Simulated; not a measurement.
**Single-point calculation, with input and output: CH6O2Si**

The run: single-point calculation of CH6O2Si. Method and program: RKS PBE-D4/STO-3G.

The geometry is a complex of two molecules. The geometry comes from this level: PBE0-D4/def2-TZVP.

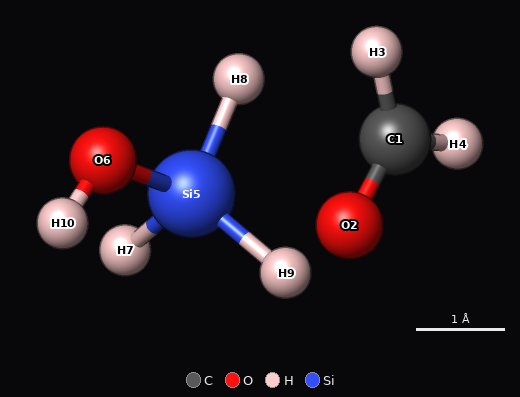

**Figure 1.** The structure as given in the input (ball-and-stick view, seen at a tilt; atoms are numbered from 1 in the order of the input).

Input file
```yaml
crystal:
  periodic: [false, false, false]
  atoms:
    - {symbol: C, position_ang: [0.335293, 0.063114, -2.365229]}
    - {symbol: O, position_ang: [-0.421541, 0.617443, -1.620977]}
    - {symbol: H, position_ang: [1.091521, -0.656519, -1.997028]}
    - {symbol: H, position_ang: [0.312607, 0.245361, -3.456358]}
    - {symbol: Si, position_ang: [-0.187892, -0.009252, 1.159384]}
    - {symbol: O, position_ang: [0.078630, -0.480918, 2.724801]}
    - {symbol: H, position_ang: [0.018039, 1.455657, 1.021735]}
    - {symbol: H, position_ang: [0.823254, -0.772913, 0.390411]}
    - {symbol: H, position_ang: [-1.568977, -0.365474, 0.743377]}
    - {symbol: H, position_ang: [-0.480931, -0.096397, 3.399883]}
basis:
  gaussian: {orbitals: STO-3G}
hamiltonian: {xc: pbe, dispersion: d4}
```

Machine: 4 threads of Arm Neoverse V2, 23 GiB of memory available, shared host.

Command:
```bash
dft run in.yaml --threads 4 --pin off --events-out ev --progress --plain --max-ram 9574MiB
```

Log
```
Functional definition: PBE
  name "PBE"
  cite "Perdew, Burke & Ernzerhof, Phys. Rev. Lett. 77, 3865 (1996) doi:10.1103/PhysRevLett.77.3865"
  parent pbe
  parameter kappa = 0.804
  parameter beta = 0.06672455060314922
  exchange = pbe_x(kappa = kappa, mu = beta*pi^2/3)
  correlation = pbe_c(beta = beta)
385 factors; integrals over basis functions are off by at most 2.9e-5 eV
mean field evaluation 1: about -12930.1434 eV, gradient 2.8e1 eV
mean field evaluation 2: about -12924.6648 eV, gradient 5.4e1 eV
mean field evaluation 4: about -12932.5937 eV, gradient 3.6e0 eV
mean field evaluation 8: about -12932.5504 eV, gradient 2.9e-2 eV
mean field -12932.55042914 eV, -475.2624622734 hartree, gradient 2.5e-5 eV, S^2 0.000000; 0 other end points of the search recorded, 0 dependent functions left out
reference -12932.55045207 eV, -475.2624631162 hartree; 21, 21 occupied and 9, 9 virtual orbitals, 385 factors
Total energy: -12932.69032043 eV, -475.2676031835 hartree
```

Key numbers

```tsv
quantity	value
outcome	converged
total energy	−12932.6903 eV
mean-field energy	−12932.5505 eV
dispersion energy	−0.1399 eV
SCF solution under orbital rotations	stable
peak memory	0.49 GiB
```

The PBE-D4/STO-3G run behind this (10 atoms in its input) took 0.3 s on 4 threads of Arm Neoverse V2. The machine was shared with other jobs. The program was a development build.
